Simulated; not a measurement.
# Magnons of KCrF₃

KCrF₃ (space group P4/mmm, No. 123); a = 4.094 Å and c = 4.601 Å. Magnons computed with LDA with a Hubbard term (U − J = 2.8 eV on Cr, a chosen value on which the result depends), from exchange couplings between the atomic moments.

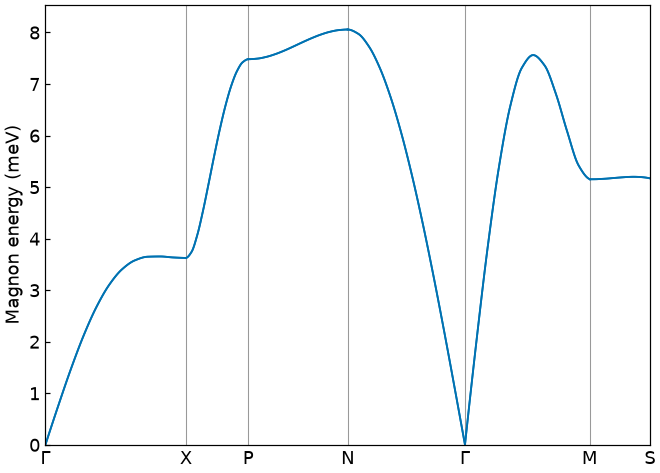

The order computed is antiferromagnetic, with moments of 3.14 μB on Cr. Of the magnetic orders that were compared for this material it has the lowest energy; the real crystal may still order differently. Two branches, one for each magnetic atom of the cell and coinciding, reach up to 8.1 meV, at N. From Γ towards X the energy starts out roughly in proportion to the wavevector, as it should in an antiferromagnet. The path runs in the Brillouin zone of the magnetic cell, which is smaller than that of the crystal. The calculation knows no magnetic anisotropy, which would open a small gap at Γ.

Whether KCrF₃ takes this structure at room conditions isn't tested here.

The run (SCF, exchange couplings and bands, from a saved state, LDA+U, spin-polarised, KCrF3, 10 atoms, k-mesh 3×6×6, cutoff 420 eV) took 7.5 min on 4 threads of Arm Neoverse V1, shared host. The earlier runs whose files it reads are not counted.
